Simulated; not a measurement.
# C₃H₈OSi: inputs that go wrong

3 inputs were typed for C₃H₈OSi. Each is run as it stands; the log then has to tell whether the result can be used.

Method: the settings change from run to run; program: unnamed code, Gaussian basis.

### 1 The relaxed structure

An earlier PBE0-D4 in a triple-zeta def2 set relaxation fixed the geometry.

13 atoms, charge 0, spin multiplicity 1.

Atoms are counted from 1 here; the program's logs count them from 0.

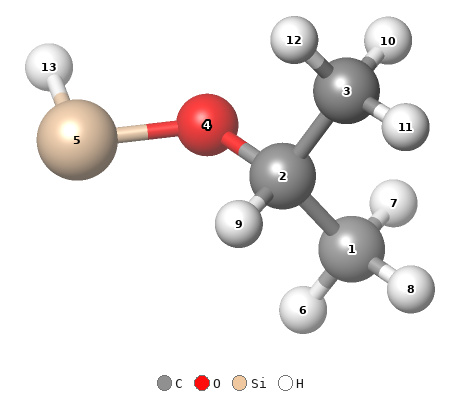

The geometry (carbon grey, oxygen red, silicon light orange, hydrogen white); atoms are numbered from 1 in the order of the file.

### 2 Try 1

Contents of in.yaml:

```yaml
crystal:
  periodic: [false, false, false]
  atoms:
    - {symbol: Xx, position_ang: [-1.121986, -0.401193, -0.890435]}
    - {symbol: C, position_ang: [-0.173724, -0.115731, 0.253212]}
    - {symbol: C, position_ang: [1.004899, -1.063593, 0.285547]}
    - {symbol: O, position_ang: [0.320256, 1.215470, 0.109679]}
    - {symbol: Si, position_ang: [0.061508, 2.381544, 1.244172]}
    - {symbol: H, position_ang: [-1.962366, 0.295680, -0.879227]}
    - {symbol: H, position_ang: [-0.602135, -0.298362, -1.845878]}
    - {symbol: H, position_ang: [-1.515862, -1.417255, -0.815968]}
    - {symbol: H, position_ang: [-0.722399, -0.187592, 1.205111]}
    - {symbol: H, position_ang: [1.582961, -0.977963, -0.637602]}
    - {symbol: H, position_ang: [0.662745, -2.095854, 0.387623]}
    - {symbol: H, position_ang: [1.662833, -0.834081, 1.126065]}
    - {symbol: H, position_ang: [0.823570, 3.464329, 0.472500]}
basis:
  gaussian: {orbitals: def2-TZVPD, fitting: {mean_field: def2-universal-jkfit}}
hamiltonian: {xc: {name: wB97X-V}}
output: {forces: true}
```

Command:

```sh
$ dft run in.yaml --threads 4 --pin off --events-out ev --progress --plain --max-ram 10444MiB
```

Log:

```text
Error: YAML parse error: error: line 4 column 16: `Xx` is not an element symbol (H … Og, case-exact)
 --> <input>:4:16
  |
2 |   periodic: [false, false, false]
3 |   atoms:
4 |     - {symbol: Xx, position_ang: [-1.121986, -0.401193, -0.890435]}
  |                ^ `Xx` is not an element symbol (H … Og, case-exact)
5 |     - {symbol: C, position_ang: [-0.173724, -0.115731, 0.253212]}
6 |     - {symbol: C, position_ang: [1.004899, -1.063593, 0.285547]}
  |
```

Run time: 0.05 s. Hardware: 4 threads of Arm Neoverse V2, shared host.

What is wrong: Refused before any calculation. An element symbol is wrong. To mend it, correct the symbol.

### 3 Try 2

Contents of in.yaml:

```yaml
crystal:
  periodic: [false, false, false]
  atoms:
    - {symbol: C, position_ang: [-2.468370, -0.882624, -1.958957]}
    - {symbol: C, position_ang: [-0.382194, -0.254609, 0.557067]}
    - {symbol: C, position_ang: [2.210778, -2.339904, 0.628203]}
    - {symbol: O, position_ang: [0.704563, 2.674034, 0.241294]}
    - {symbol: Si, position_ang: [0.135319, 5.239397, 2.737179]}
    - {symbol: H, position_ang: [-4.317205, 0.650495, -1.934299]}
    - {symbol: H, position_ang: [-1.324697, -0.656397, -4.060932]}
    - {symbol: H, position_ang: [-3.334896, -3.117960, -1.795130]}
    - {symbol: H, position_ang: [-1.589277, -0.412702, 2.651245]}
    - {symbol: H, position_ang: [3.482514, -2.151518, -1.402724]}
    - {symbol: H, position_ang: [1.458039, -4.610878, 0.852771]}
    - {symbol: H, position_ang: [3.658232, -1.834978, 2.477343]}
    - {symbol: H, position_ang: [1.811853, 7.621524, 1.039501]}
basis:
  gaussian: {orbitals: pcseg-2}
hamiltonian: {xc: {name: BHLYP}, dispersion: d3bjatm}
accuracy: high
output: {forces: true}
```

Launched as before.

Log (excerpt; [...] marks lines left out):

```text
Functional definition: BHLYP
  name "BHLYP"
  cite "Becke, J. Chem. Phys. 98, 1372 (1993) doi:10.1063/1.464304"
  cite "Becke, Phys. Rev. A 38, 3098 (1988) doi:10.1103/PhysRevA.38.3098"
  cite "Lee, Yang & Parr, Phys. Rev. B 37, 785 (1988) doi:10.1103/PhysRevB.37.785"
[...]
4074 factors; integrals over basis functions are off by at most 1.9e-8 eV
[...]
mean field -13103.76851568 eV, -481.5546108980 hartree, gradient 2.5e-8 eV, S^2 0.000000; 6 other end points of the search recorded, 0 dependent functions left out
[...]
reference -13103.76857174 eV, -481.5546129581 hartree; 24, 24 occupied and 242, 242 virtual orbitals, 4074 factors
Total energy: -13103.96098326 eV, -481.5616839510 hartree
Atom 0 at    -2.468370    -0.882624    -1.958957 Å, force    -1.107957    -0.233819    -1.274092 eV/Å
[...]
Atom 3 at     0.704563     2.674034     0.241294 Å, force    -0.216072     0.151914     0.479859 eV/Å
Atom 4 at     0.135319     5.239397     2.737179 Å, force     0.879833     0.585407    -1.268758 eV/Å
Atom 5 at    -4.317205     0.650495    -1.934299 Å, force     1.791099    -1.502101    -0.041440 eV/Å
Atom 6 at    -1.324697    -0.656397    -4.060932 Å, force    -1.117474    -0.224863     2.050310 eV/Å
Atom 7 at    -3.334896    -3.117960    -1.795130 Å, force     0.846663     2.178211    -0.159969 eV/Å
Atom 8 at    -1.589277    -0.412702     2.651245 Å, force     1.337575     0.198701    -2.307551 eV/Å
Atom 9 at     3.482514    -2.151518    -1.402724 Å, force    -1.241419    -0.188293     1.981437 eV/Å
Atom 10 at     1.458039    -4.610878     0.852771 Å, force     0.732862     2.213873    -0.220825 eV/Å
Atom 11 at     3.658232    -1.834978     2.477343 Å, force    -1.395539    -0.507799    -1.804963 eV/Å
Atom 12 at     1.811853     7.621524     1.039501 Å, force    -0.778377    -1.087214     0.798865 eV/Å
Dipole moment:    -0.327943     1.591541     1.496564 e Å
```

Run time: 34 s. Hardware: 4 threads of Arm Neoverse V2, shared host; peak memory 1.2 GiB.

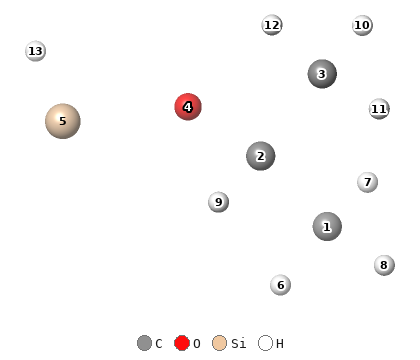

The geometry of this input.

Diagnosis: It ended without an error, which proves nothing about the input. The geometry is stretched to more than twice its size. The shortest distance is 2.40 Å (C1–H6), against 1.09 Å in the relaxed molecule. Its energy is no property of the relaxed molecule. To mend it, use the relaxed coordinates.

### 4 Try 3

Contents of in.yaml:

```yaml
crystal:
  periodic: [false, false, false]
  atoms:
    - {symbol: C, position_ang: [-1.121986, -0.401193, -0.890435]}
    - {symbol: C, position_ang: [-0.173724, -0.115731, 0.253212]}
    - {symbol: C, position_ang: [1.004899, -1.063593, 0.285547]}
    - {symbol: O, position_ang: [0.320256, 1.215470, 0.109679]}
    - {symbol: Si, position_ang: [0.061508, 2.381544, 1.244172]}
    - {symbol: H, position_ang: [-1.962366, 0.295680, -0.879227]}
    - {symbol: H, position_ang: [-0.602135, -0.298362, -1.845878]}
    - {symbol: H, position_ang: [-1.515862, -1.417255, -0.815968]}
    - {symbol: H, position_ang: [-0.722399, -0.187592, 1.205111]}
    - {symbol: H, position_ang: [1.582961, -0.977963, -0.637602]}
    - {symbol: H, position_ang: [0.662745, -2.095854, 0.387623]}
    - {symbol: H, position_ang: [1.662833, -0.834081, 1.126065]}
    - {symbol: H, position_ang: [0.823570, 3.464329, 0.472500]}
basis:
  gaussian: {orbitals: "6-31++G**"}
hamiltonian: {xc: {name: HF}, dispersion: d2}
```

Launched as before.

Log:

```text
Error: YAML parse error: error: line 19 column 43: hamiltonian.dispersion: `d2` is not `none`, `rvv10`, `d3bj`, `d3bjatm`, `d4` or a map `{method: …, s8: …, a1: …, a2_bohr: …}` (numbers without units, a2 in bohr) or `{method: …, functional: …}`
  --> <input>:19:43
   |
17 | basis:
18 |   gaussian: {orbitals: "6-31++G**"}
19 | hamiltonian: {xc: {name: HF}, dispersion: d2}
   |                                           ^ hamiltonian.dispersion: `d2` is not `none`, `rvv10`, `d3bj`, `d3bjatm`, `d4` or a map `{method: …, s8: …, a1: …, a2_bohr: …}` (numbers without units, a2 in bohr) or `{method: …, functional: …}`
```

Wall time 0.05 s (4 threads of Arm Neoverse V2, shared host).

Diagnosis: Refused before any calculation. d2 isn't among the dispersion terms that the program offers. To mend it, name d3bj, d3bjatm, d4 or rvv10, or leave the key out.

### 5 Summary

```csv
try,level,ended,cause,time
1,wB97X-V/def2-TZVPD,refused,an element symbol is wrong,0.05 s
2,BHLYP/pcseg-2,converged,the geometry is stretched to more than twice its size,34 s
3,HF/6-31++G**,refused,d2 isn't among the dispersion terms that the program offers,0.05 s
```

**Reading.** 2 refused, 1 converged. A refusal costs next to no computing time. The dangerous case is the input that converges on a wrong geometry, charge, spin, basis or grid: often only a look at the input shows it.
